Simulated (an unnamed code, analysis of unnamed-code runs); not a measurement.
# Li vacancy with H in LiTaO3: local vibrational mode, PBE, part 2 of 2

Aim: the local vibrational mode of the Li vacancy with H in LiTaO3, to be set beside the measurement. Set-up: PBE, 80-site cell, PBE lattice, 420 eV, k: the single point 1/4 1/4 1/4, anharmonic cut along the mode. The model is a cell of 80 host atoms with 1 Li taken out and 1 H put in. The frequencies come from force constants among the defect atom and its neighbours, with the masses of the isotopes named.

unnamed code; PBE, 80-site cell, PBE lattice, 420 eV, k: the single point 1/4 1/4 1/4, anharmonic cut along the mode.

So far: Set-up; Relaxation, charge 0.

**2. Relaxation, charge 0 (continued)**

Level of this step: plane-wave PAW DFT, PBE; relaxation of all atoms of a defect supercell (unnamed code).

Step by step:

| step | energy less that of the first step (eV) | largest force component (eV/Å) |
| --- | --- | --- |
| 1 | 0.0000 | 2.7793 |
| 2 | -0.8847 | 1.2662 |
| 3 | -0.9869 | 0.6957 |
| 4 | -1.0432 | 0.2456 |
| 5 | -1.0655 | 0.3332 |
| 6 | -1.0723 | 0.1745 |
| 7 | -1.0549 | 0.2270 |
| 8 | -1.0761 | 0.0390 |
| 9 | -1.0763 | 0.0188 |
| 10 | -1.0766 | 0.0122 |
| 11 | -1.0766 | 0.0037 |

Relaxation step 7 was tried and not accepted.

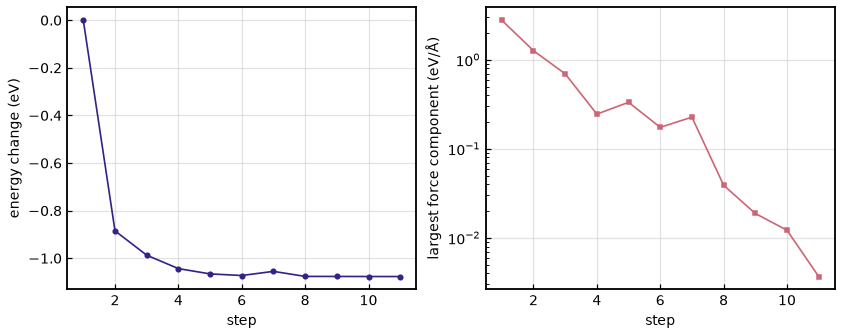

Energy and largest force along the relaxation.

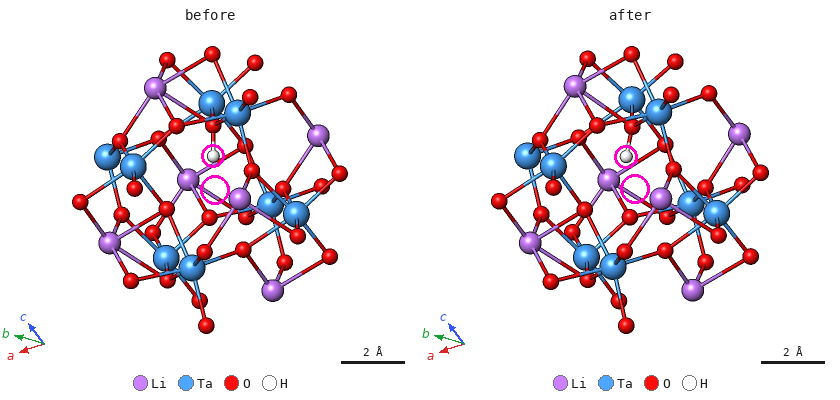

Before and after: the atoms that start within 5 Å of the centre. H80, which moves most, is ringed if it is among them. A ring with no atom in it marks the empty centre.

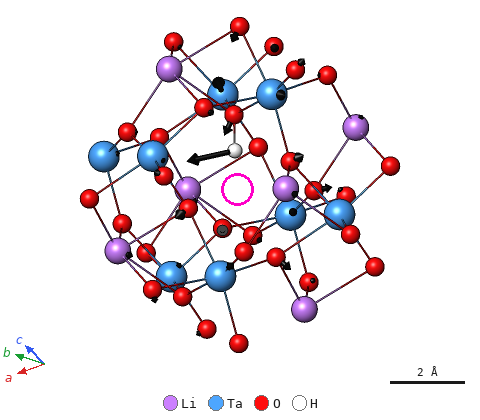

Displacements in the relaxation from the typed sites near the centre, exaggerated; the longest in the cell stands for 0.27 Å. A ring marks the centre wherever it is empty.

The atoms that moved most (Å, from the sites as typed, ahead of the random displacement):

| atom | dx | dy | dz | length |
| --- | --- | --- | --- | --- |
| H80 | 0.092 | 0.071 | 0.246 | 0.272 |
| Ta13 | 0.079 | -0.129 | 0.086 | 0.174 |
| Li62 | -0.013 | 0.002 | 0.118 | 0.118 |
| Li1 | -0.016 | -0.099 | 0.008 | 0.100 |
| O37 | 0.049 | 0.070 | 0.017 | 0.087 |
| O65 | -0.027 | 0.080 | 0.019 | 0.087 |
| O56 | 0.072 | -0.038 | 0.023 | 0.085 |
| Ta34 | -0.045 | 0.026 | -0.055 | 0.076 |

The atoms nearest to the centre after the run:

| atom | distance (Å) |
| --- | --- |
| H80 | 1.102 |
| O37 | 2.006 |
| O56 | 2.154 |
| O65 | 2.159 |
| O60 | 2.346 |
| O68 | 2.350 |
| O39 | 2.360 |
| Ta3 | 2.993 |
| Ta64 | 3.023 |
| Ta54 | 3.041 |

Neighbours of the added atoms: H80: O37 0.98, O56 2.57, Ta13 2.63 Å.

Read from the output:

- free energy: -189334.9177 eV

The relaxation ends 13 meV an atom lower than the displaced start, with a largest force component of 0.0037 eV/Å.

**3. Local vibrational modes**

A local mode lives on the defect and the atoms next to it, so only the sites listed in the input are displaced, which costs far fewer SCF runs than the whole cell would.

This step: plane-wave PAW DFT, PBE; finite-displacement force constants among the atoms nearest to a defect, the others at rest.

Contents of modes/input.yaml:

```yaml
crystal:
  lattice:
    - [5.19154989, 2.99734269, 9.28150887]
    - [-5.19154989, 2.99734269, 9.28150887]
    - [0.0, -5.99468548, 9.28150883]
  atoms:
    - { symbol: Li, position: [0.351825362, 0.355261089, 0.37006156] }
    - { symbol: Li, position: [0.11334534, 0.106631909, 0.104229379] }
    - { symbol: Ta, position: [0.499678472, 0.500178576, 0.500720966] }
[... 30 atom lines left out ...]
    - { symbol: Ta, position: [0.244785278, 0.753715953, 0.744987419] }
[... 2 atom lines left out ...]
    - { symbol: O, position: [0.449564172, 0.636586815, 0.811594285] }
[... 1 atom line left out ...]
    - { symbol: O, position: [0.379416836, 0.693108989, 0.567512941] }
[... 14 atom lines left out ...]
    - { symbol: Ta, position: [0.746251423, 0.253842245, 0.747391675] }
[... 1 atom line left out ...]
    - { symbol: O, position: [0.824274433, 0.432461089, 0.641677119] }
[... 3 atom lines left out ...]
    - { symbol: O, position: [0.565245286, 0.382515117, 0.692699913] }
[... 3 atom lines left out ...]
    - { symbol: Ta, position: [0.746664712, 0.746160709, 0.255167276] }
    - { symbol: O, position: [0.639039265, 0.826616553, 0.432305096] }
[... 1 atom line left out ...]
    - { symbol: O, position: [0.939308381, 0.636129991, 0.319654655] }
    - { symbol: O, position: [0.691421146, 0.565766873, 0.381855569] }
[... 11 atom lines left out ...]
    - { symbol: H, position: [0.54406048, 0.627527084, 0.718603509] }
basis:
  ecutwfc: 420
  xc_grid: 2
hamiltonian:
  xc: pbe
kpoints:
  mp_grid: { grid: [1, 1, 1], shift: [0.25, 0.25, 0.25] }
scf:
  occupations: { method: fermi_dirac, width: 0.01 }
  max_iter: 120
output: {}
checkpoint:
  read: "../relax.run"
phonons:
  supercell: [1, 1, 1]
  displaced_sites: [12, 36, 55, 64, 79]
```

The run is started by

```sh
> dft run input.yaml --threads 2 --pin off --max-ram 4710MiB --backend cpu --events-out ev --progress --plain --runs-dir out
```

Numbers of over 12 decimals in the logs are rounded to 6 here.

What it wrote:

```text
[...]
Crystal: 80 atoms, lattice volume = 866.569 Å³
Basis set: ecut = 420 eV, 16993 PW (Γ), exchange–correlation on 150×150×150 points (8 copies of the dense FFT grid, shifted against one another)
Bands: 351, of which v1, the nominal top of the filled ones, is band 271 counted from 1 (270 counted from 0)
Symmetry: 1 space group operations
k-points: 1
[...]
iter 1 solved again at ethr=4.88e-12 eV; its pass at ethr=3.10e-3 eV (dr2=2.64e-8 eV) is discarded
[...]
SCF iter   5: F=-189334.917695 eV  HF=-189334.917695 eV  |F-HF|=8.73e-11  |Δ(HF+E_count)|=  2.91e-11  Δρ=6.01e-8  dr2=2.43e-11  ethr=1.00e-12  ⟨swp⟩=4.0  Hψ=1071  notcnv=0
SCF 1 converged in 5 iterations: F = -189334.917695 eV  dr2 = 2.43e-11
[...]
SCF 2 converged in 9 iterations: F = -189334.917623 eV  dr2 = 3.65e-12
[...]
symmetry images taken by strict's conditions (phonons.symmetry_images: auto; settled by no image being taken that strict refuses)
  force constants formed among 5 of 80 sites (Ta 12, O 36, O 55, O 64, H 79); the other 75 at rest. The modes move the named sites alone.
  the frequencies, the zero-point energy and the sums are of the block with the acoustic sum rule laid on its rows. Row sums over every site: 1.4e-4 eV/Å² at the most
  transpose residual: 4.4e-4 eV/Å²
  largest component of a force at the reference: 3.7e-3 eV/Å on a named site, 3.2e-3 eV/Å on a site at rest
  frequencies among the named sites at Γ of the cell (cm⁻¹): 189.29 208.18 219.35 244.22 294.81 299.92 339.32 357.06 361.59 490.73 503.27 698.47 702.79 950.82 3590.69
  unstable modes among the named sites: 0
  frequencies as built, with no sum rule (cm⁻¹): 189.29 208.18 219.35 244.22 294.81 299.92 339.32 357.06 361.59 490.72 503.25 698.47 702.78 950.79 3590.69
  zero-point energy: 0.585856 eV/cell   skipped modes (ω ≤ 0): 0
  not written: the harmonic force-constant file, the file of eigenvectors (these modes' are written with the force constants), the density of states and the dispersion, which are of every site
[key lines of the parts left out:]
SCF converged after 5 iterations
Free energy (F): -189334.917695 eV
Fermi energy:    9.278783 eV
```

It took 18 min on 2 threads of Arm Neoverse V1, shared host; peak memory 1.9 GiB.

The column dr2 measures how far the density is from self-consistency, as an energy; F and HF (Harris–Foulkes) agree once it is small.

Numbers from this step:

```
free energy : -189334.9177 eV
```

The modes with the largest weight on the probed atoms (the light atom of a pair), for the masses of each isotope. Modes of the displaced atoms (local only where they lie over the host's phonons):

```csv
isotopes,mode (cm⁻¹),share of the defect atoms
H,3591,0.942
H,950.9,0.923
H,503.3,0.85
D,2613,0.889
D,710.7,0.569
D,389.6,0.561
```

**4. Point 1 along the mode**

A light atom samples the curved part of its well, so the energy is mapped along the mode and the one-dimensional Schrödinger equation solved on it.

This step: plane-wave PAW DFT, PBE; single point of a defect supercell.

Contents of cut0/input.yaml:

```yaml
crystal:
  lattice:
    - [5.19154989, 2.99734269, 9.28150887]
    - [-5.19154989, 2.99734269, 9.28150887]
    - [0.0, -5.99468548, 9.28150883]
  atoms:
    - { symbol: Li, position: [0.351825362, 0.355261089, 0.37006156] }
    - { symbol: Li, position: [0.11334534, 0.106631909, 0.104229379] }
    - { symbol: Ta, position: [0.499678472, 0.500178576, 0.500720966] }
[... 30 atom lines left out ...]
    - { symbol: Ta, position: [0.244785278, 0.753715953, 0.744987419] }
[... 2 atom lines left out ...]
    - { symbol: O, position: [0.451250526, 0.636431796, 0.809931437] }
[... 1 atom line left out ...]
    - { symbol: O, position: [0.379416836, 0.693108989, 0.567512941] }
[... 14 atom lines left out ...]
    - { symbol: Ta, position: [0.746251423, 0.253842245, 0.747391675] }
[... 1 atom line left out ...]
    - { symbol: O, position: [0.824253431, 0.432477, 0.641680528] }
[... 3 atom lines left out ...]
    - { symbol: O, position: [0.565245286, 0.382515117, 0.692699913] }
[... 3 atom lines left out ...]
    - { symbol: Ta, position: [0.746664712, 0.746160709, 0.255167276] }
    - { symbol: O, position: [0.639044316, 0.826597817, 0.432315868] }
[... 1 atom line left out ...]
    - { symbol: O, position: [0.939308381, 0.636129991, 0.319654655] }
    - { symbol: O, position: [0.691421146, 0.565766873, 0.381855569] }
[... 11 atom lines left out ...]
    - { symbol: H, position: [0.516937514, 0.629982365, 0.745402564] }
basis:
  ecutwfc: 420
  xc_grid: 2
hamiltonian:
  xc: pbe
kpoints:
  mp_grid: { grid: [1, 1, 1], shift: [0.25, 0.25, 0.25] }
scf:
  occupations: { method: fermi_dirac, width: 0.01 }
  max_iter: 120
output:
  forces: true
checkpoint:
  read: "../relax.run"
```

What it wrote:

```text
[...]
Warning: checkpoint.read: the run can stay near the saved state's solution: 5 site(s) moved relative to the saved geometry (max |Δs| = 2.712e-2 fractional); [...]
[...]
Crystal: 80 atoms, lattice volume = 866.569 Å³
Basis set: ecut = 420 eV, 16993 PW (Γ), exchange–correlation on 150×150×150 points (8 copies of the dense FFT grid, shifted against one another)
Bands: 351, of which v1, the nominal top of the filled ones, is band 271 counted from 1 (270 counted from 0)
Symmetry: 1 space group operations
[...]
k-points: 1
[...]
SCF iter   4: F=—  HF=-189330.426321 eV  |F-HF|=—  |Δ(HF+E_count)|=   4.10e-3  Δρ=3.76e-4  dr2=1.02e-3  ethr=3.37e-6  ⟨swp⟩=3.0  Hψ=471  notcnv=0  defer=24
automatic band count: iteration 4 solves 314 bands in place of 351: the levels show a gap, and the empty bands left out lie too high to hold charge; the band table lists the bands solved (type scf.n_extra_bands for more)
[...]
Internal energy: -189330.426642 eV  (E = F + TS)
E sigma→0 (E₀):  -189330.426642 eV
Fermi energy:    9.271082 eV
[...]
--- Forces (eV/Å), atoms counted from 1 ---
  atom   1  Li    -0.00018787    -0.00837304     0.00072566
  atom   2  Li     0.00053085     0.00040404     0.00014103
  [... 31 atoms left out ...]
  atom  34  Ta    -0.15992847    -0.01834353    -0.08532804
  [... 1 atom left out ...]
  atom  36  O      0.02090390    -0.05686433    -0.02069767
  atom  37  O    -24.50314151   -37.04620339     3.19082885
  [... 1 atom left out ...]
  atom  39  O     -0.01958380    -0.04437301     0.05025978
  [... 15 atoms left out ...]
  atom  55  O     -0.08024971    -0.00623986     0.02753759
  atom  56  O      0.10357817     0.02296368     0.00946122
  [... 3 atoms left out ...]
  atom  60  O     -0.00431073    -0.01623480    -0.00873936
  [... 4 atoms left out ...]
  atom  65  O     -0.06703719     0.06091649     0.01510998
  [... 2 atoms left out ...]
  atom  68  O     -0.00334025     0.00546718    -0.02237642
  [... 11 atoms left out ...]
  atom  80  H     24.58050955    37.17885246    -3.20318584
  max |Σ_I F_I| component: 5.99e-5 eV/Å
[key lines of the parts left out:]
SCF converged after 10 iterations
Free energy (F): -189330.426642 eV
```

The job ended after 42 s (2 threads; peak memory 1.8 GiB; 82 s of CPU time).

This step gave:

- free energy: -189330.4266 eV

The other runs of this kind differ in structure, charge or spin alone:

```csv
run,outcome,energy less the first (eV),moment (μB),time
point 1 along the mode,converged,0.0000,0.00,42 s
point 2 along the mode,converged,-2.6000,0.00,38 s
point 3 along the mode,converged,-3.7666,0.00,38 s
point 4 along the mode,converged,-4.3414,0.00,38 s
point 5 along the mode,converged,-4.3854,0.00,38 s
point 6 along the mode,converged,-4.1318,0.00,37 s
point 7 along the mode,converged,-3.8240,0.00,36 s
point 8 along the mode,converged,-3.4367,0.00,37 s
point 9 along the mode,converged,-3.0446,0.00,40 s
```

**5. Anharmonic fundamental**

Analysis of the runs above: one-dimensional Schroedinger equation on a polynomial through PBE energies along the local mode.

It gives:

- stretch: 3420 cm⁻¹
- stretch harmonic: 3591 cm⁻¹

Energy against normal coordinate:

```
normal coordinate (amu½ Å)  energy (eV)
                    -0.291         4.49
                    -0.213         1.89
                    -0.145        0.724
                    -0.073        0.150
                     0.000            0
                     0.073        0.106
                     0.145        0.359
                     0.213        0.667
                     0.291         1.05
                     0.368         1.45
```

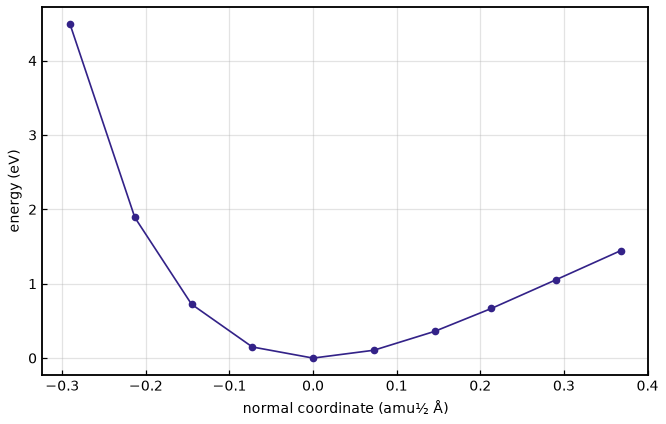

Energy against normal coordinate.

**6. Summary of results**

| Item | Value |
| --- | --- |
| distance from the defect atom to its nearest neighbour | 0.978 Å |
| O-H stretch, 1H | 3420 cm⁻¹ |
| time of the whole chain | 30 min on 2 threads |

**Reading.** O-H stretch, 1H: computed 3420 cm⁻¹, measured 3475 cm⁻¹; 55 cm⁻¹ (2 %) below the measurement. The anharmonic cut moves the O-H stretch, 1H from 3591 to 3420 cm⁻¹; a straight cut leaves out the coupling to the other modes. Only the named neighbours move, so modes near the host's band are approximate.

[Logs are printed without paths, hosts, clocks, repeated set-up lines and the standing remarks that a program may print on its own settings, such as how far it seeks lower states.]

[Hosts, paths, dates, database ids (printed as entryN), source tags and the programs' standing remarks are cut or masked in the printed files.]

[For some hosts the program warned that the k-mesh of the response run may be too coarse for force constants and the static dielectric constant; such warnings are not shown here.]
